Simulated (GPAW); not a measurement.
# The band structure of InSe

InSe, trigonal, space group R3m (No. 160), a = 4.000 Å and c = 25.320 Å. The plot shows bands taken from an LDA calculation by GPAW (a plane-wave cutoff of 450 eV). Dots are the computed points. Zero is the top of the valence band.

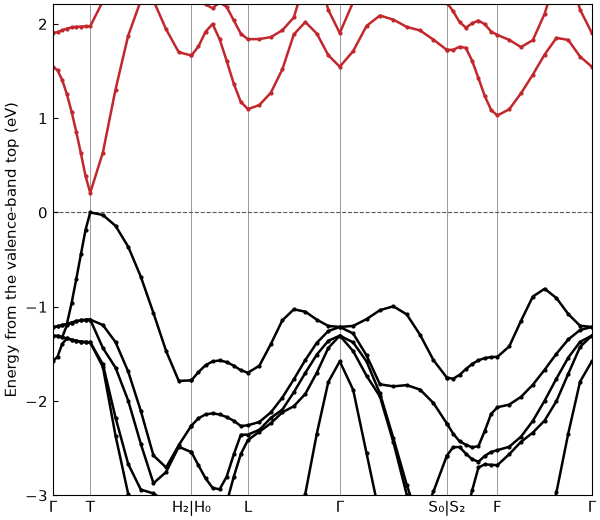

Both band edges lie at T on this path. The gap is 0.21 eV and direct on this path, to within 0.01 eV. No spin–orbit coupling is included, which for In changes the bands noticeably.

| point | highest filled (eV) | lowest empty (eV) | difference (eV) |
| --- | --- | --- | --- |
| Γ | −1.21 | 1.55 | 2.76 |
| T | 0.00 | 0.21 | 0.21 |
| H₂ | −1.78 | 1.66 | 3.45 |
| H₀ | −1.78 | 1.66 | 3.45 |
| L | −1.70 | 1.10 | 2.80 |
| S₀ | −1.75 | 1.72 | 3.48 |
| S₂ | −1.75 | 1.72 | 3.48 |
| F | −1.53 | 1.03 | 2.56 |

Measured cost of this study's runs, whether or not they are used above (GPAW, LDA, InSe, 4 atoms, cutoff 450 eV), all on 4 MPI ranks of Intel Xeon Platinum 8488C (Sapphire Rapids), shared host:

| run | k-mesh | wall time |
| --- | --- | --- |
| SCF | 8×8×8 | 57 s |
| bands | – | 39 s |

Each time is that of one step. Some steps read the files of earlier runs, which need not all be listed here.
